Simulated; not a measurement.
# How AlP (F-43m) expands on warming, part 2 of 2

Aim: the lattice, expansion, heat capacity and bulk modulus of AlP as it warms.

What experiment has found for this phase:
- heat capacity C_P per formula unit 42 J/mol/K and bulk modulus 86 GPa near room temperature (given in “High-Throughput Prediction of Finite-Temperature Properties using the Quasi-Harmonic Approximation”, 2016, arXiv:1603.06924)

DFT PBE, scalar-relativistic, plane waves, PAW (the session's first sound run).

So far. Step 2 (A first coarse run): The start is under 2.8 GPa at this level and looks like an insulator or semiconductor on this mesh. Step 4 (Tight relaxation): The residual pressure is 8.7e-5 GPa, small enough for phonons. The relaxed cell has a = 5.508 Å (conventional setting).

The database entry behind the starting cell differs from later determinations by our own check (0.1 to 0.3 % short, probably kX units), so it need not match the best structure at ambient conditions.

## 5. A new level, relaxed again

The functional, the potentials or the cutoff change, so the crystal is relaxed again at the new setting.

This step: DFT PBE+D3(BJ), scalar-relativistic, plane waves, PAW.

Contents of input.yaml:

```yaml
crystal:
  lattice:
    - [0.0, 2.753885507, 2.753885507]
    - [2.753885507, 0.0, 2.753885507]
    - [2.753885507, 2.753885507, 0.0]
  atoms:
    - { symbol: Al, position: [0.0, 0.0, 0.0] }
    - { symbol: P, position: [0.25, 0.25, 0.25] }
kpoints:
  mp_grid: { grid: [8, 8, 8] }
hamiltonian:
  xc: pbe
  dispersion: d3bj
scf:
  occupations: { method: fixed }
output:
  forces: true
  stress: true
  eigenvalues: true
relax:
  adjacent_minimum: "off"
  f_tol: 0.001
  max_steps: 60
  cell: { stress_tol: 0.01 }
```

Launch:

```
> dft run input.yaml --threads 4 --pin off --max-ram 16384MiB --backend cpu --events-out ev --progress --plain --runs-dir out
```

Numbers of over 12 decimals in the logs are rounded to 6 here.

What it wrote:

```text
[...]
Crystal: 2 atoms, lattice volume = 41.770 Å³
Basis set: ecut = 420 eV, 869 PW (Γ), exchange–correlation on 54×54×54 points (8 copies of the dense FFT grid, shifted against one another)
Bands: 8, of which v1, the nominal top of the filled ones, is band 4 counted from 1 (3 counted from 0)
Symmetry: 24 space group operations
[...]
k-points: 29 of 512 (time reversal used)
[...]
SCF iter   1: F=—  HF=-1295.042434 eV  |F-HF|=—  |Δ(HF+E_count)|=         —  Δρ=1.33e-3  dr2=1.27e-3  ethr=1.77e-3  ⟨swp⟩=5.5  Hψ=1703  notcnv=0  defer=51
[...]
SCF iter   6: F=-1295.042148 eV  HF=-1295.042148 eV  |F-HF|=5.63e-10  |Δ(HF+E_count)|=   2.01e-9  Δρ=1.10e-6  dr2=7.54e-10  ethr=1.89e-10  ⟨swp⟩=7.4  Hψ=1869  notcnv=0
SCF 1 converged in 6 iterations: F = -1295.042148 eV  dr2 = 7.54e-10
[...]
relax step   1: F+E_penalty+E_count = -1295.04214778 eV  Δ(F+E_penalty+E_count) = +0.000e0 eV  max|allowed force component| = 1.665e-16 eV/Å  Δτ_max = 0.0000 Å  P = -2.528 GPa  Ω = 41.770 Å³  (6 SCF iters, dr2 threshold 1.00e-7 eV, accepted)
Crystal: 2 atoms, lattice volume = 40.810 Å³
Basis set: ecut = 420 eV, 821 PW (Γ), exchange–correlation on 54×54×54 points (8 copies of the dense FFT grid, shifted against one another)
[...]
SCF iter   5: F=-1295.051859 eV  HF=-1295.051859 eV  |F-HF|=1.87e-9  |Δ(HF+E_count)|=   2.27e-7  Δρ=1.86e-6  dr2=1.31e-9  ethr=2.50e-9  ⟨swp⟩=9.0  Hψ=1723  notcnv=0
SCF 2 converged in 5 iterations: F = -1295.051859 eV  dr2 = 1.31e-9
relax step   2: F+E_penalty+E_count = -1295.05185902 eV  Δ(F+E_penalty+E_count) = -9.711e-3 eV  max|allowed force component| = 3.238e-17 eV/Å  Δτ_max = 0.0000 Å  P = -0.614 GPa  Ω = 40.810 Å³  energy of the carried Pulay correction = +1.803e-4 eV  (5 SCF iters, dr2 threshold 2.00e-7 eV, accepted)
Crystal: 2 atoms, lattice volume = 40.512 Å³
Basis set: ecut = 420 eV, 749 PW (Γ), exchange–correlation on 54×54×54 points (8 copies of the dense FFT grid, shifted against one another)
[...]
SCF iter   4: F=-1295.052464 eV  HF=-1295.052464 eV  |F-HF|=1.97e-8  |Δ(HF+E_count)|=   9.58e-8  Δρ=8.90e-6  dr2=2.27e-8  ethr=2.50e-9  ⟨swp⟩=8.9  Hψ=1723  notcnv=0
SCF 3 converged in 4 iterations: F = -1295.052464 eV  dr2 = 2.27e-8
[...]
relax step   3: F+E_penalty+E_count = -1295.05246366 eV  Δ(F+E_penalty+E_count) = -6.046e-4 eV  max|allowed force component| = 5.089e-17 eV/Å  Δτ_max = 0.0000 Å  P = +0.030 GPa  Ω = 40.512 Å³  energy of the carried Pulay correction = +2.373e-4 eV  (4 SCF iters, dr2 threshold 2.00e-7 eV, accepted)
[...]
relax step   4: F+E_penalty+E_count = -1295.05246227 eV  Δ(F+E_penalty+E_count) = +1.390e-6 eV  max|allowed force component| = 5.320e-17 eV/Å  Δτ_max = 0.0000 Å  P = -0.001 GPa  Ω = 40.526 Å³  energy of the carried Pulay correction = +2.346e-4 eV  (3 SCF iters, dr2 threshold 2.31e-9 eV, accepted)
[...]
SCF iter   6: F=-1295.052258 eV  HF=-1295.052258 eV  |F-HF|=2.27e-13  |Δ(HF+E_count)|=  7.96e-12  Δρ=2.09e-8  dr2=1.13e-13  ethr=1.00e-12  ⟨swp⟩=9.7  Hψ=2038  notcnv=0
SCF 5 converged in 6 iterations: F = -1295.052258 eV  dr2 = 1.13e-13
relax step   5: F+E_penalty+E_count = -1295.05225760 eV  Δ(F+E_penalty+E_count) = +2.047e-4 eV  max|allowed force component| = 6.014e-17 eV/Å  Δτ_max = 0.0000 Å  P = -0.010 GPa  Ω = 40.526 Å³  stress off target by 9.61e-3 GPa  SCF on the basis re-selected at this cell (its energy is not comparable with the rows above)  (6 SCF iters)
basis re-selected at this cell: Δ(F+E_penalty+E_count) = +2.047e-4 eV, ΔP = -0.009 GPa vs the last step (what re-selecting the basis moved, of the pressure what is left beyond the Pulay correction that the steps carried, after the strain that the cell walked since its last selection, with what the two solves' SCF thresholds leave and, on support functions, any second-order correction that the steps lacked; it is no m [...]
SCF converged after 6 iterations
Free energy (F): -1295.052258 eV
[...]
Internal energy: -1295.052258 eV  (E = F + TS)
E sigma→0 (E₀):  -1295.052258 eV
Fermi energy:    5.084541 eV
[...]
--- Stress (GPa, compression-positive) ---
       -0.009605      -0.000000       0.000000
        0.000000      -0.009605       0.000000
        0.000000       0.000000      -0.009605
  P = ⅓ Tr σ = -0.0096 GPa (-0.096 kbar)
--- Band table (eV; the first three rows and the last of 29) ---
[...]
--- Relaxed structure (4 steps of the walk, 4 accepted, 1 SCFs on fresh bases) ---
[...]
cell:  # Å, volume = 40.5256 Å³
    - [0, 2.726256, 2.726256]
    - [2.726256, 0, 2.726256]
    - [2.726256, 2.726256, 0]
  atoms:
    - { symbol: Al, position: [0, 0, 0] }
    - { symbol: P, position: [0.25, 0.25, 0.25] }
```

Wall time 1.3 s (4 threads of Intel Xeon 6975P-C (Granite Rapids), shared host); peak memory 0.39 GiB; 4.3 s of CPU time.

Relaxation path:

| step | energy less that of the first step (eV) | largest force component (eV/Å) | pressure (GPa) | volume (Å³) |
| --- | --- | --- | --- | --- |
| 1 | 0.0000 | 0.0000 | -2.53 | 41.77 |
| 2 | -0.0097 | 0.0000 | -0.61 | 40.81 |
| 3 | -0.0103 | 0.0000 | 0.03 | 40.51 |
| 4 | -0.0103 | 0.0000 | 0.00 | 40.53 |
| 5* | -0.0101 | 0.0000 | -0.01 | 40.53 |

Relaxation steps marked * repeat the geometry before them on a plane-wave basis chosen anew for their cell, so energy and pressure can jump there.

The run keeps the 24 symmetry operations that it works with, so distortions that break them were not tested.

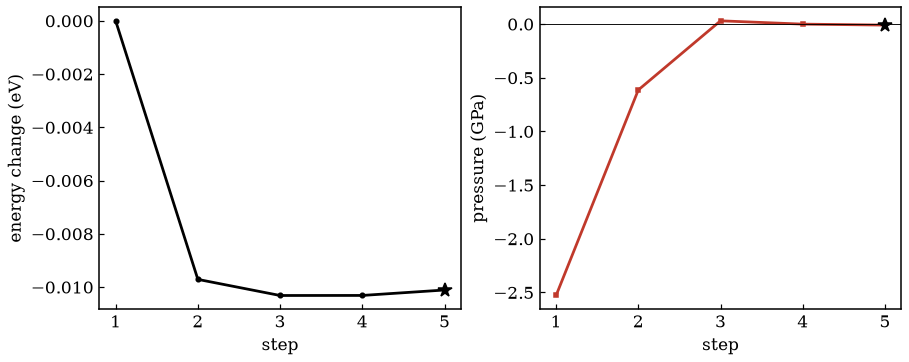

Energy and pressure along the relaxation. Stars mark steps on a basis chosen anew.

| conventional cell, symmetrised | before | after | change |
| --- | --- | --- | --- |
| a (Å) | 5.508 | 5.453 | -1.0 % |
| b (Å) | 5.508 | 5.453 | -1.0 % |
| c (Å) | 5.508 | 5.453 | -1.0 % |
| volume (Å³/atom) | 20.89 | 20.26 | -3.0 % |

The relaxed structure:

```xyz
2
Lattice="0.0000 2.7263 2.7263 2.7263 0.0000 2.7263 2.7263 2.7263 0.0000" Properties=species:S:1:pos:R:3 pbc="T T T"
Al    0.0000    0.0000    0.0000
P     1.3631    1.3631    1.3631
```

Numbers from this step:

| Property | Result |
| --- | --- |
| pressure | -0.009605 GPa |
| gap on the k-mesh | 1.573 eV |
| volume per atom | 20.26 Å³ |

The residual pressure is -0.0096 GPa, small enough for phonons.

## 6. The quasi-harmonic study

Thermal expansion follows from how the free energy of the vibrations (and of the electrons in a metal) changes with strain, so the program makes strained cells, their phonons and a fit in one run.

input.yaml, the sections that differ from step 5:

```yaml
crystal:
  lattice:
    - [0.0, 2.7262557806, 2.7262557806]
    - [2.7262557806, 0.0, 2.7262557806]
    - [2.7262557806, 2.7262557806, 0.0]
  atoms:
    - { symbol: Al, position: [0.0, 0.0, 0.0] }
    - { symbol: P, position: [0.25, 0.25, 0.25] }
output:
  eigenvalues: true
phonons:
  method: dfpt
  qmesh: [4, 4, 4]
  temperatures: { t_max: 800.0, t_step: 50 }
  thermal_expansion: {}
# kpoints, hamiltonian, scf: as in step 5
# relax: removed
```

What it wrote:

```text
Warning: phonons: the dynamical matrix that this run interpolates holds no multipole term above the dipole-dipole one, and a site of this crystal is no centre of inversion, so its interpolated transverse optical and acoustic branches and sound speeds can stay off near Gamma, and the density of states and the thermodynamics with them. What a run solves at a wave vector of phonons.qpoints, Gamma apart, where the deck admits one, is free of this, and under fd what a larger phonons.supercell samples
[...]
Crystal: 2 atoms, lattice volume = 40.526 Å³
Basis set: ecut = 487.2 eV, 965 PW (Γ), exchange–correlation on 60×60×60 points (8 copies of the dense FFT grid, shifted against one another)
Bands: 8, of which v1, the nominal top of the filled ones, is band 4 counted from 1 (3 counted from 0)
Symmetry: 24 space group operations
[...]
k-points: 29 of 512 (time reversal used)
[...]
SCF iter   1: F=—  HF=-1295.052982 eV  |F-HF|=—  |Δ(HF+E_count)|=         —  Δρ=1.21e-3  dr2=9.81e-4  ethr=1.77e-3  ⟨swp⟩=5.3  Hψ=1698  notcnv=0  defer=51
[...]
SCF iter   8: F=-1295.052821 eV  HF=-1295.052821 eV  |F-HF|=4.55e-13  |Δ(HF+E_count)|=  1.18e-11  Δρ=4.09e-8  dr2=7.59e-13  ethr=1.00e-12  ⟨swp⟩=10.1  Hψ=1809  notcnv=0
SCF 1 converged in 8 iterations: F = -1295.052821 eV  dr2 = 7.59e-13
[...]
relax step   1: F+E_penalty+E_count = -1295.05282103 eV  Δ(F+E_penalty+E_count) = +0.000e0 eV  max|allowed force component| = 1.758e-16 eV/Å  Δτ_max = 0.0000 Å  (8 SCF iters, accepted)
SCF converged after 8 iterations
Free energy (F): -1295.052821 eV
[...]
Internal energy: -1295.052821 eV  (E = F + TS)
E sigma→0 (E₀):  -1295.052821 eV
Fermi energy:    5.084465 eV
[...]
--- Stress (GPa, compression-positive) ---
       -0.011696       0.000000       0.000000
       -0.000000      -0.011696       0.000000
       -0.000000       0.000000      -0.011696
  P = ⅓ Tr σ = -0.0117 GPa (-0.117 kbar)
--- Band table (eV; the first three rows and the last of 29) ---
[...]
── thermal expansion: 3 new cells, 3 in all ──
thermal expansion: variable-cell relaxation of cell 1
thermal expansion: relaxation of cell 1
thermal expansion: relaxation of cell 2
thermal expansion: relaxation of cell 3
── thermal expansion: 2 new cells, 5 in all ──
thermal expansion: relaxation of cell 4
thermal expansion: lower-state search of cell 4
thermal expansion: phonons of cell 4
thermal expansion: relaxation of cell 5
thermal expansion: phonons of cell 5
── thermal expansion: 5 new cells, 10 in all ──
thermal expansion: relaxation of cell 6
thermal expansion: relaxation of cell 7
thermal expansion: relaxation of cell 8
thermal expansion: relaxation of cell 9
thermal expansion: relaxation of cell 10
thermal expansion: phonons of cell 6
thermal expansion: phonons of cell 7
--- Relaxed structure (1 steps of the walk, 1 accepted, 0 SCFs on fresh bases) ---
  F+E_penalty+E_count = -1295.05282103 eV   max|allowed force component| = 1.758e-16 eV/Å
  atoms:
    - { symbol: Al, position: [0.0, 0.0, 0.0] }
    - { symbol: P, position: [0.250000, 0.250000, 0.250000] }
--- Thermal expansion: 10 cells in 3 rounds, 0 GPa ---
  no lower state was reached at cell 4
  without vibrations: a 3.85534, b 3.85534, c 3.85534 Å, V 40.5203 Å³, B 88.69 GPa
  at 0 K: a 3.86168, b 3.86168, c 3.86168 Å, V 40.7207 Å³, B 87.23 GPa
  zero-point expansion: a +0.165, b +0.165, c +0.165, V +0.495 %
      T/K        a/Å        b/Å        c/Å       V/Å³ | expansion of a, b, c, V (1e-6/K)   | that of V in the mean from 25 °C | C_P, C_V (J/mol K of the cell) | B_T, B_S (GPa)
     0.00    3.86168    3.86168    3.86168    40.7207 |    0.00    0.00    0.00    0.00 |    2.27 |     0.000     0.000 |    87.23    87.23
   100.00    3.86149    3.86149    3.86149    40.7146 |   -0.67   -0.67   -0.67   -2.00 |    4.17 |    16.769    16.768 |    87.06    87.06
   200.00    3.86167    3.86167    3.86167    40.7203 |    1.58    1.58    1.58    4.75 |    7.00 |    33.413    33.403 |    86.39    86.41
   298.15    3.86255    3.86255    3.86255    40.7483 |    2.93    2.93    2.93    8.78 |       - |    41.016    40.968 |    85.53    85.63
   350.00    3.86319    3.86319    3.86319    40.7682 |    3.34    3.34    3.34   10.03 |    9.45 |    43.193    43.119 |    85.05    85.20
   450.00    3.86459    3.86459    3.86459    40.8126 |    3.86    3.86    3.86   11.59 |   10.40 |    45.720    45.595 |    84.11    84.34
   550.00    3.86615    3.86615    3.86615    40.8621 |    4.19    4.19    4.19   12.57 |   11.09 |    47.124    46.946 |    83.16    83.47
   650.00    3.86781    3.86781    3.86781    40.9149 |    4.42    4.42    4.42   13.26 |   11.63 |    47.987    47.755 |    82.20    82.60
   750.00    3.86956    3.86956    3.86956    40.9704 |    4.60    4.60    4.60   13.80 |   12.06 |    48.561    48.275 |    81.24    81.73
   800.00    3.87046    3.87046    3.87046    40.9989 |    4.68    4.68    4.68   14.04 |   12.26 |    48.781    48.467 |    80.77    81.29
  the static fit leaves 0.000 meV an atom of the energies and, of the stresses, 0.000 GPa of each cell's largest along a strain (root mean squares over the cells), whose Pulay part it has at -0.004 GPa
  vibrations' free energy: its fit passes through its cells
  the electrons' free energy at temperature is not in it: every band gap is over 0.83 eV
  free energies summed between the sampled wave vectors
  estimated error of the fitted expansion in any direction: up to 0.014e-6/K, at 550 K, with few degrees of freedom (an estimate, not a bound: it was exceeded on models of known expansion)
  the energies and the vibrations are of d3bj (s6 = 1.0, s8 = 0.7875, a1 = 0.4289, a2_bohr = 4.4407) at the weights and the pressure of the crystal at rest
  by sums over the sampled wave vectors an expansion of the volume parts by up to 0.69e-6/K
  by a static energy of one degree less an expansion of the volume parts by up to 0.00e-6/K
  band gaps on the cells' k-points are 1.512 to 1.634 eV
```

Wall time 1.7 min (4 threads); peak memory 0.9 GiB; 6.4 min of CPU time.

Numbers from this step:

| Property | Result |
| --- | --- |
| pressure | -0.01170 GPa |
| volume expansion coefficient at 298 K | 8.783 1e-6/K |
| C_P at 298 K | 20.51 J/mol-atom/K |
| entropy at 298 K | 20.96 J/mol-atom/K |
| isothermal bulk modulus at 298 K | 85.53 GPa |
| Grüneisen parameter at 298 K | 0.4500 |
| volume at 298 K | 20.37 Å³/atom |
| principal linear expansion coefficients at 298 K | 2.928, 2.928, 2.928 1e-6/K |

Strained cells of the study; zero-point energy where phonons were solved; the pressures are stresses at a fixed cutoff and can carry an offset from the finite basis. Expansion cells, by row:

| cell | \|a\| (Å) | \|b\| (Å) | \|c\| (Å) | V (Å³/atom) | E - E_lowest (meV/atom) | pressure, compression positive (GPa) | gap (eV) | zero-point energy (meV/atom) |
| --- | --- | --- | --- | --- | --- | --- | --- | --- |
| 1 | 3.856 | 3.856 | 3.856 | 20.26 | 0 | -0.015 | 1.573 | - |
| 2 | 3.886 | 3.886 | 3.886 | 20.75 | 3.185 | -2.032 | 1.62 | - |
| 3 | 3.825 | 3.825 | 3.825 | 19.78 | 3.223 | 2.21 | 1.525 | - |
| 4 | 3.856 | 3.856 | 3.856 | 20.26 | 0 | -0.022 | 1.573 | 56.83 |
| 5 | 3.875 | 3.875 | 3.875 | 20.57 | 1.276 | -1.307 | 1.603 | 56 |
| 6 | 3.865 | 3.865 | 3.865 | 20.41 | 0.288 | -0.631 | 1.587 | 56.44 |
| 7 | 3.883 | 3.883 | 3.883 | 20.69 | 2.471 | -1.799 | 1.614 | 55.67 |
| 8 | 3.817 | 3.817 | 3.817 | 19.67 | 5.059 | 2.799 | 1.512 | - |
| 9 | 3.836 | 3.836 | 3.836 | 19.96 | 1.234 | 1.346 | 1.543 | - |
| 10 | 3.896 | 3.896 | 3.896 | 20.91 | 5.483 | -2.63 | 1.634 | - |

Quasi-harmonic; a, b, c are the run's own cell vectors. Expansion, by row:

| T (K) | a (Å) | b (Å) | c (Å) | alpha (deg) | beta (deg) | gamma (deg) | cell volume (Å³/cell) | alpha_a (1e-6/K) | alpha_b (1e-6/K) | alpha_c (1e-6/K) | alpha_V (1e-6/K) | C_P (J/mol-atom/K) | C_V (J/mol-atom/K) | S (J/mol-atom/K) | B_T (GPa) | B_S (GPa) | Grueneisen | extrapolation | fit error (1e-6/K) |
| --- | --- | --- | --- | --- | --- | --- | --- | --- | --- | --- | --- | --- | --- | --- | --- | --- | --- | --- | --- |
| 0 | 3.862 | 3.862 | 3.862 | 60 | 60 | 60 | 40.72 | 0 | 0 | 0 | 0 | 0 | 0 | 0 | 87.23 | 87.23 | - | 0 | 0 |
| 50 | 3.862 | 3.862 | 3.862 | 60 | 60 | 60 | 40.72 | -0.63 | -0.63 | -0.63 | -1.9 | 2.91 | 2.91 | 1.096 | 87.21 | 87.21 | -0.7 | 0 | 0 |
| 100 | 3.861 | 3.861 | 3.861 | 60 | 60 | 60 | 40.71 | -0.67 | -0.67 | -0.67 | -2 | 8.385 | 8.384 | 4.819 | 87.06 | 87.06 | -0.254 | 0 | 0 |
| 150 | 3.861 | 3.861 | 3.861 | 60 | 60 | 60 | 40.71 | 0.48 | 0.48 | 0.48 | 1.45 | 13.21 | 13.21 | 9.168 | 86.77 | 86.77 | 0.116 | 0 | 0 |
| 200 | 3.862 | 3.862 | 3.862 | 60 | 60 | 60 | 40.72 | 1.58 | 1.58 | 1.58 | 4.75 | 16.71 | 16.7 | 13.48 | 86.39 | 86.41 | 0.301 | 0 | 0 |
| 250 | 3.862 | 3.862 | 3.862 | 60 | 60 | 60 | 40.73 | 2.38 | 2.38 | 2.38 | 7.15 | 19.02 | 19.01 | 17.47 | 85.96 | 86.02 | 0.397 | 0 | 0.01 |
| 298.1 | 3.863 | 3.863 | 3.863 | 60 | 60 | 60 | 40.75 | 2.93 | 2.93 | 2.93 | 8.78 | 20.51 | 20.48 | 20.96 | 85.53 | 85.63 | 0.45 | 0 | 0.01 |
| 300 | 3.863 | 3.863 | 3.863 | 60 | 60 | 60 | 40.75 | 2.95 | 2.95 | 2.95 | 8.84 | 20.55 | 20.53 | 21.09 | 85.51 | 85.62 | 0.452 | 0 | 0.01 |
| 350 | 3.863 | 3.863 | 3.863 | 60 | 60 | 60 | 40.77 | 3.34 | 3.34 | 3.34 | 10.03 | 21.6 | 21.56 | 24.34 | 85.05 | 85.2 | 0.486 | 0 | 0.01 |
| 400 | 3.864 | 3.864 | 3.864 | 60 | 60 | 60 | 40.79 | 3.64 | 3.64 | 3.64 | 10.92 | 22.33 | 22.28 | 27.27 | 84.58 | 84.77 | 0.509 | 0 | 0.01 |
| 450 | 3.865 | 3.865 | 3.865 | 60 | 60 | 60 | 40.81 | 3.86 | 3.86 | 3.86 | 11.59 | 22.86 | 22.8 | 29.94 | 84.11 | 84.34 | 0.526 | 0 | 0.01 |
| 500 | 3.865 | 3.865 | 3.865 | 60 | 60 | 60 | 40.84 | 4.04 | 4.04 | 4.04 | 12.13 | 23.26 | 23.18 | 32.37 | 83.63 | 83.91 | 0.538 | 0 | 0.01 |
| 550 | 3.866 | 3.866 | 3.866 | 60 | 60 | 60 | 40.86 | 4.19 | 4.19 | 4.19 | 12.57 | 23.56 | 23.47 | 34.6 | 83.16 | 83.47 | 0.548 | 0 | 0.01 |
| 600 | 3.867 | 3.867 | 3.867 | 60 | 60 | 60 | 40.89 | 4.31 | 4.31 | 4.31 | 12.94 | 23.8 | 23.7 | 36.66 | 82.68 | 83.03 | 0.556 | 0 | 0.01 |
| 650 | 3.868 | 3.868 | 3.868 | 60 | 60 | 60 | 40.91 | 4.42 | 4.42 | 4.42 | 13.26 | 23.99 | 23.88 | 38.57 | 82.2 | 82.6 | 0.562 | 0 | 0.01 |
| 700 | 3.869 | 3.869 | 3.869 | 60 | 60 | 60 | 40.94 | 4.51 | 4.51 | 4.51 | 13.54 | 24.15 | 24.02 | 40.35 | 81.72 | 82.16 | 0.568 | 0 | 0.01 |
| 750 | 3.87 | 3.87 | 3.87 | 60 | 60 | 60 | 40.97 | 4.6 | 4.6 | 4.6 | 13.8 | 24.28 | 24.14 | 42.03 | 81.24 | 81.73 | 0.573 | 0 | 0.01 |
| 800 | 3.87 | 3.87 | 3.87 | 60 | 60 | 60 | 41 | 4.68 | 4.68 | 4.68 | 14.04 | 24.39 | 24.23 | 43.6 | 80.77 | 81.29 | 0.578 | 0 | 0.01 |

Table of expansion coefficient by temperature; values in 1e-6/K:

| temperature (K) | volume | principal 1 |
| --- | --- | --- |
| 0 | 0 | 0 |
| 50 | -1.9 | -0.63 |
| 100 | -2 | -0.67 |
| 150 | 1.45 | 0.48 |
| 200 | 4.75 | 1.58 |
| 250 | 7.15 | 2.38 |
| 298 | 8.78 | 2.93 |
| 300 | 8.84 | 2.95 |
| 350 | 10.0 | 3.34 |
| 400 | 10.9 | 3.64 |
| 450 | 11.6 | 3.86 |
| 500 | 12.1 | 4.04 |
| 550 | 12.6 | 4.19 |
| 600 | 12.9 | 4.31 |
| 650 | 13.3 | 4.42 |
| 700 | 13.5 | 4.51 |
| 750 | 13.8 | 4.6 |
| 800 | 14.0 | 4.68 |

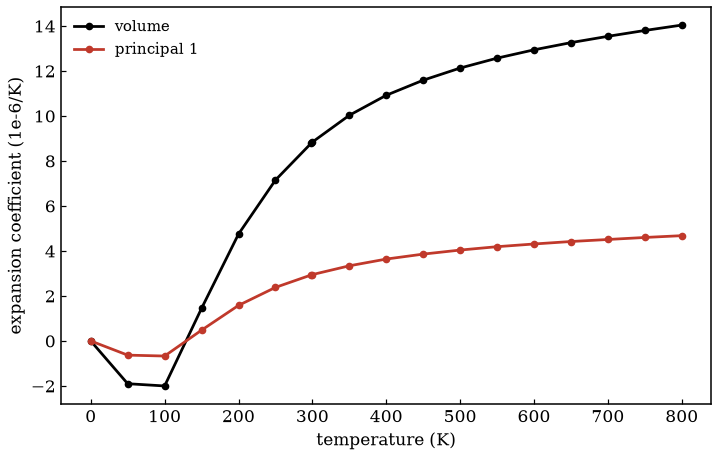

Expansion coefficient, plotted against temperature.

At 298 K the volume expansion is 8.78 × 10⁻⁶/K and B_T is 85.5 GPa. The program raised the cutoff to 487.2 eV by itself: with no cutoff typed, the study takes about 1.16 times the default for its relaxations and scales it with the volume for the phonons.

## 7. Summary of results

```yaml
settings_of_these_figures: PBE+D3(BJ), 487.2 eV, k 8×8×8, q 4×4×4
volume_expansion_coefficient_at_298_k: 8.783 1e-6/K
c_p_at_298_k: 20.51 J/mol-atom/K
entropy_at_298_k: 20.96 J/mol-atom/K
isothermal_bulk_modulus_at_298_k: 85.53 GPa
grueneisen_parameter_at_298_k: 0.4500
volume_at_298_k: 20.37 Å³/atom
principal_linear_expansion_coefficients_at_298_k: 2.928, 2.928, 2.928 1e-6/K
```

**Reading.** Near room temperature AlP expands by 8.78 × 10⁻⁶/K in volume by PBE+D3(BJ), with C_P = 20.5 J/(mol K) per mole of atoms and B_T = 85.5 GPa. At low temperature the volume shrinks on warming, because modes with negative Grüneisen parameters outweigh the rest; the coefficient turns positive near 130 K. C_P at room temperature is 82 % of the classical 3R an atom, so the stiffest modes are still partly frozen out. A measured bulk modulus near room temperature is 86 GPa (arXiv:1603.06924); the calculated 85.5 GPa differs by -1 %. The table does not say whether its value is isothermal or adiabatic. A measured heat capacity per formula unit near room temperature is 42 J/mol/K (arXiv:1603.06924); the calculated 41.0 J/mol/K differs by -2 %. The interpolation has no quadrupole term, so branches near the zone centre are less sure, since this crystal has sites that are not centres of inversion. The dispersion term is taken with its C6 weights frozen at the crystal at rest, in the force constants and, in the expansion study, in the energies too.

[Logs are printed without paths, hosts, clocks, repeated set-up lines and the standing remarks that a program may print on its own settings, such as how far it seeks lower states.]

[Hosts, paths, dates, database ids (printed as entryN), source tags and the programs' standing remarks are cut or masked in the printed files.]

[A step with changed settings may run another functional than the one named; its input shows which.]
